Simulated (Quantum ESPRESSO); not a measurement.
## BP: pressure against volume, fitted and tested on a withheld row

System: BP, 1 B and 1 P in the cell, space group F-43m. From the study “BP (F-43m): phonons against volume”.

Method: DFT LDA, scalar-relativistic, plane waves, GBRV ultrasoft pseudopotentials (Quantum ESPRESSO 7.5). Settings shared by all rows: cutoff 40 Ry, 12×12×12 k-mesh, fixed occupations, SCF threshold 1.00e-12 Ry. The supercell is 7.9 Å across at its narrowest and was not tested against a larger one: only its own wavevectors are exact, and acoustic branches between them, with the entropy at low temperature, can be off.

Each row is one run; the cell is scaled evenly and the fractional positions agree within 0.0002.

Results; the value marked ? is withheld (times on 8 MPI ranks of Intel Xeon 6975P-C (Granite Rapids), shared host):

```tsv
volume (Å³/atom)	pressure (GPa)	time
10.999	5.64	2 s
11.169	?	1.8 s
11.34	-0.01	1.8 s
11.51	-2.55	1.9 s
11.68	-4.91	1.8 s
11.906	-7.80	1.9 s
```

Choose a law, fit it, and give the withheld pressure (volume = 11.169 Å³/atom).

**Law.** The bulk modulus is B = −dP/d ln V, and it changes with volume, so the pressure is fitted as a parabola in u = ln(V/11.51). In symbols, P = c0 + c1 u + c2 u², with pressure in GPa.

**Fit.** Least squares on 5 rows gives c0 = -2.5484, c1 = -165.928 and c2 = 316.585.

```tsv
volume (Å³/atom)	u	computed	fit	computed − fit
10.999	-0.045412	5.64	5.640	0.000
11.34	-0.01488	-0.01	-0.009	-0.001
11.51	0	-2.55	-2.548	-0.002
11.68	0.014662	-4.91	-4.913	0.003
11.906	0.033826	-7.80	-7.799	-0.001
```

At V = 11.51, where u = 0, the slope gives B = −dP/d ln V = 166 GPa. The fit crosses zero pressure at u = -0.0149, V = 11.34 Å³/atom.

**Prediction.** At volume = 11.169 Å³/atom, u = -0.030074, so the law predicts 2.728 GPa. The computed value is 2.71 GPa, 0.018 below the prediction (0.7 % of it). The row lies between fitted rows, so this is an interpolation. The miss is 11 times the rms residual of the fit, 0.002.

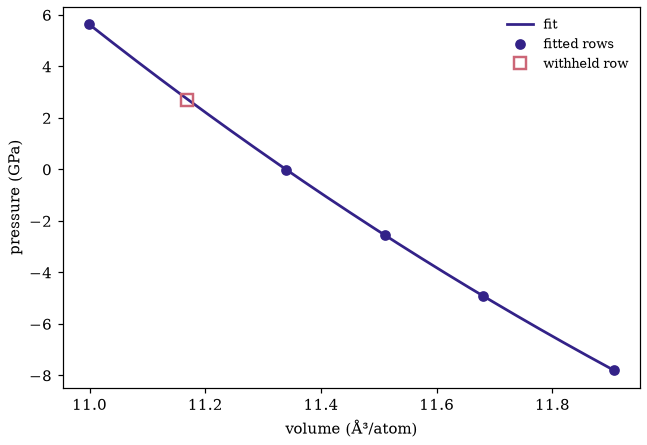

The rows, the fitted law and the withheld row.

[Logs are printed without paths, hosts, clocks, repeated set-up lines and the standing remarks that a program may print on its own settings, such as how far it seeks lower states.]

[Hosts, paths, dates, database ids (printed as entryN), source tags and the programs' standing remarks are cut or masked in the printed files.]

[A step with changed settings may run another functional than the one named; its input shows which.]
